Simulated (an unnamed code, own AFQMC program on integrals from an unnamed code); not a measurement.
# AlBSiH (doublet): AFQMC on the coupled-cluster ladder at distance B1–Al2 = 3.938 Å, cc-pVDZ, part 2 of 2

unnamed code, Gaussian basis, and an in-house AFQMC program on its integrals; all values are calculated; cc-pVDZ, frozen cores.

## 12. CCSD(T) on ROHF

The input, in.yaml:

```yaml
crystal:
  periodic: [false, false, false]
  atoms:
    - {symbol: B, position_ang: [0.000000, 0.889978, 4.092167]}
    - {symbol: Al, position_ang: [0.000000, -0.394538, 0.369552]}
    - {symbol: Si, position_ang: [0.000000, -0.004772, -1.903583]}
    - {symbol: H, position_ang: [0.000000, 1.148593, -0.742501]}
basis:
  gaussian: {orbitals: cc-pVDZ}
magnetization: {spin_polarized: false, initial_magnetization: 1}
correlation: {method: ccsd_t, electrons: outside_noble_gas, hamiltonian_folder: ham}
```

Started as:

```console
$ dft run in.yaml --threads 1 --pin off --events-out ev --progress --plain --max-ram 1843MiB
```

Log, shortened:

```text
Functional definition: HF
  name "HF"
  cite "Fock, Z. Phys. 61, 126 (1930) doi:10.1007/BF01340294"
  parent pbe
[...]
544 factors; integrals over basis functions are off by at most 1.1e-3 eV
[...]
mean field -15124.99204591 eV, -555.8332055994 hartree, gradient 2.8e-8 eV, S^2 0.750000; 31 other end points of the search recorded, 0 dependent functions left out
[...]
determinant -15124.99204591 eV, -555.8332055994 hartree, with singles and doubles -15131.33183987 eV, -556.0661887301 hartree
determinant -15124.98046488 eV, -555.8327800043 hartree, with singles and doubles -15131.29919535 eV, -556.0649890663 hartree
determinant -15124.96749942 eV, -555.8323035324 hartree, with singles and doubles -15131.18620899 eV, -556.0608368941 hartree
determinant -15124.96395563 eV, -555.8321733007 hartree, with singles and doubles -15131.18341153 eV, -556.0607340893 hartree
[...]
determinant -15124.71823881 eV, -555.8231433740 hartree, with singles and doubles -15131.46170003 eV, -556.0709610029 hartree
determinant -15124.40115659 eV, -555.8114908174 hartree, with singles and doubles -15132.03122255 eV, -556.0918905695 hartree
unrestricted determinant -15126.36376132 eV, -555.8836152109 hartree, S^2 1.8181
11 core orbitals not correlated: weight in the atoms' cores, before any rotation towards them, 1.000 or more for the frozen orbitals, at most 0.000 for the correlated occupied ones
reference -15124.40115659 eV, -555.8114908174 hartree; 6, 5 occupied and 38, 39 virtual orbitals, 544 factors
second order -5.55946687 eV of doubles, -0.04649614 eV of singles
cycle   1  -7.63006503 eV  change    9.2e-7 eV  update   4.8e-6
cycle   2  -7.63006448 eV  change    5.5e-7 eV  update   4.3e-6
perturbative correction -0.44503981 eV, -0.0163549115 hartree
WARN: these amplitudes may be one of several solutions (largest doubles amplitude 0.23, level shift 1.52 eV)
Total energy: -15132.47626088 eV, -556.1082454267 hartree
```

Wall time 2.2 min (1 thread of Arm Neoverse V1, shared host); peak memory 0.34 GiB.

From the report: correlation -8.0751 eV; T1 0.179; largest double amplitude 0.23. The report flags that the cluster equations may have other roots.

This run also writes the integrals to the folder ham.

## 13. CCSDT(Q) on ROHF

Changes to in.yaml since step 12:

```diff
@@ -10,2 +10,2 @@
 magnetization: {spin_polarized: false, initial_magnetization: 1}
-correlation: {method: ccsd_t, electrons: outside_noble_gas, hamiltonian_folder: ham}
+correlation: {method: ccsdt_q, electrons: outside_noble_gas}
```

Same command.

Log, shortened:

```text
Functional definition: HF
  name "HF"
  cite "Fock, Z. Phys. 61, 126 (1930) doi:10.1007/BF01340294"
  parent pbe
[...]
1044 factors; integrals over basis functions are off by at most 1.7e-7 eV
[...]
mean field -15124.99208006 eV, -555.8332068545 hartree, gradient 2.9e-8 eV, S^2 0.750000; 32 other end points of the search recorded, 0 dependent functions left out
[...]
determinant -15124.99208006 eV, -555.8332068545 hartree, with singles and doubles -15131.33190125 eV, -556.0661909858 hartree
determinant -15124.98049820 eV, -555.8327812287 hartree, with singles and doubles -15131.29925768 eV, -556.0649913566 hartree
determinant -15124.96753166 eV, -555.8323047173 hartree, with singles and doubles -15131.18626732 eV, -556.0608390374 hartree
determinant -15124.96398633 eV, -555.8321744289 hartree, with singles and doubles -15131.18346799 eV, -556.0607361642 hartree
[...]
determinant -15124.71827881 eV, -555.8231448440 hartree, with singles and doubles -15131.46175558 eV, -556.0709630445 hartree
determinant -15124.40118911 eV, -555.8114920126 hartree, with singles and doubles -15132.03126802 eV, -556.0918922407 hartree
unrestricted determinant -15126.36380164 eV, -555.8836166926 hartree, S^2 1.8181
11 core orbitals not correlated: weight in the atoms' cores, before any rotation towards them, 1.000 or more for the frozen orbitals, at most 0.000 for the correlated occupied ones
reference -15124.40118911 eV, -555.8114920126 hartree; 6, 5 occupied and 38, 39 virtual orbitals, 1044 factors
second order -5.55951302 eV of doubles, -0.04649604 eV of singles
cycle   1  -7.63007867 eV  change    2.4e-7 eV  update   8.0e-2
[...]
cycle  81  -8.07578087 eV  change   -7.3e-8 eV  update   1.0e-6
perturbative correction -0.06460579 eV, -0.0023742189 hartree
WARN: these amplitudes may be one of several solutions (largest doubles amplitude 0.55, level shift 1.52 eV)
Total energy: -15132.54157577 eV, -556.1106457043 hartree
```

Wall time 5.6 min (1 thread of Arm Neoverse V1, shared host); peak memory 0.92 GiB.

From the report: correlation -8.1404 eV; T1 0.091; largest double amplitude 0.55. The report flags that the cluster equations may have other roots.

## 14. Phaseless AFQMC, single-determinant trial on ROHF

It reads the integrals that the CCSD(T) run on this determinant wrote.

Started as:

```console
$ afqmc ham --method phaseless --trial hf --walkers 120 --populations 1 --least-time 40 --time-step 0.005 --steps-per-block 20 --equilibration-blocks 160 --max-blocks 600 --target-error 0.0024000000000000002 --factor-cut 1e-05 --start spin_pure --seed 5266 --taylor-order 6
```

Log:

```text
orbitals 44  electrons 6 5  factors 316 of 544
reference energy -555.81149082 Eh
energy of the start -555.811491 Eh
 block  time / (1/Eh)  mean weight  energy / Eh
     1     0.100  1.0010  -555.839916
     2     0.200  1.0002  -555.864119
     3     0.300  1.0006  -555.891185
     4     0.400  1.0019  -555.908115
     5     0.500  1.0016  -555.927120
     6     0.600  1.0010  -555.942561
     7     0.700  1.0007  -555.951780
     8     0.800  1.0005  -555.963200
     9     0.900  1.0015  -555.969238
    10     1.000  0.9989  -555.982569
    20     2.000  0.9997  -556.042460
    39     3.900  1.0014  -556.088871
    58     5.800  0.9984  -556.080560
    77     7.700  0.9984  -556.117620
    96     9.600  0.9984  -556.094694
   115    11.500  0.9996  -556.114334
   134    13.400  0.9985  -556.074524
   153    15.300  1.0015  -556.066368
   172    17.200  1.0002  -556.057479
   191    19.100  0.9995  -556.086596
   210    21.000  0.9989  -556.059467
   229    22.900  1.0010  -556.056597
   248    24.800  1.0026  -556.099577
   267    26.700  1.0024  -556.140547
   286    28.600  0.9982  -556.058701
   305    30.500  1.0022  -556.131449
   324    32.400  1.0001  -556.092539
   343    34.300  1.0003  -556.086152
   362    36.200  1.0007  -556.052832
   381    38.100  0.9987  -556.055042
   400    40.000  1.0009  -556.071931
   419    41.900  0.9984  -556.118709
   438    43.800  0.9967  -556.164243
   457    45.700  1.0000  -556.093210
   476    47.600  1.0022  -556.054727
   495    49.500  0.9987  -556.051676
   514    51.400  0.9982  -556.107013
   533    53.300  0.9999  -556.084232
   552    55.200  1.0007  -556.049241
   571    57.100  1.0002  -556.050568
   590    59.000  0.9996  -556.093526
   609    60.900  1.0022  -556.112600
   628    62.800  1.0000  -556.082018
   647    64.700  1.0008  -556.065298
   666    66.600  1.0019  -556.073203
   685    68.500  1.0012  -556.054245
   704    70.400  1.0028  -556.084122
   723    72.300  0.9984  -556.074228
   742    74.200  0.9983  -556.101513
blocks merged  error / Eh  count
     1  0.001017  600
     2  0.001337  300
     4  0.001756  150
     8  0.002314  75
    16  0.002982  37
    32  0.003664  18
    64  0.003620  9
energy -556.078458 +/- 0.003664 Eh
```

Energy -15131.6657 ± 0.0997 eV. Caveats: constraint bias not in the error; error above the target; other roots.

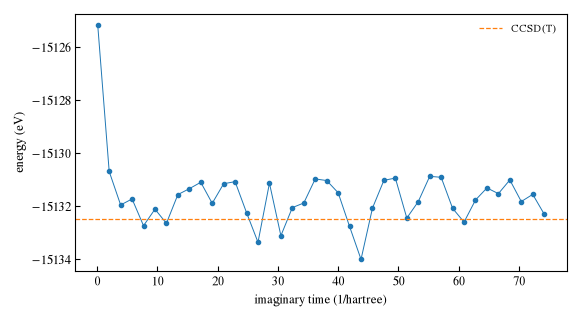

Block energies along the walk.

## 15. All levels side by side

On the UHF determinant, counted from CCSDT(Q) (a yardstick, not exact):

```tsv
level	energy (eV)	from CCSDT(Q) (kcal/mol)	statistical error (kcal/mol)
HF	-15126.3638	+141.79	
MP2	-15130.6333	+43.33	
CCSD	-15132.1872	+7.50	
CCSD(T)	-15132.3999	+2.60	
CCSDT(Q)	-15132.5124	0.00	
Phaseless AFQMC, CISD trial, step 0.005, 60 walkers	-15132.4585	+1.24	0.61
```

On the ROHF determinant, counted from CCSDT(Q) (a yardstick, not exact):

```tsv
level	energy (eV)	from CCSDT(Q) (kcal/mol)	statistical error (kcal/mol)
HF	-15124.4012	+187.72	
MP2	-15130.0071	+58.45	
CCSD	-15132.0312	+11.77	
CCSD(T)	-15132.4763	+1.51	
CCSDT(Q)	-15132.5416	0.00	
Phaseless AFQMC, single-determinant trial, step 0.005, 120 walkers	-15131.6657	+20.20	2.30
```

The functionals' totals stand on their own zeros and serve differences with other points: PBE -15150.296 eV; r2SCAN -15157.086 eV; PBE0 -15151.736 eV; B3LYP -15160.372 eV; wB97M-V -15157.841 eV; B2PLYP -15151.658 eV.

## 16. Results

The summary covers parts 1 to 2.

```
                                                       quantity                   value
                                   CCSD(T) on UHF from CCSDT(Q)          +2.60 kcal/mol
               Phaseless AFQMC, CISD trial on UHF from CCSDT(Q)   +1.24 ± 0.61 kcal/mol
                                  CCSD(T) on ROHF from CCSDT(Q)          +1.51 kcal/mol
Phaseless AFQMC, single-determinant trial on ROHF from CCSDT(Q)  +20.20 ± 2.30 kcal/mol
```

On UHF the phaseless walk with the CISD trial lies +1.24 kcal/mol from CCSDT(Q), within three error bars. Error bars are statistical and leave out the constraint, the time step and what remains of the start.
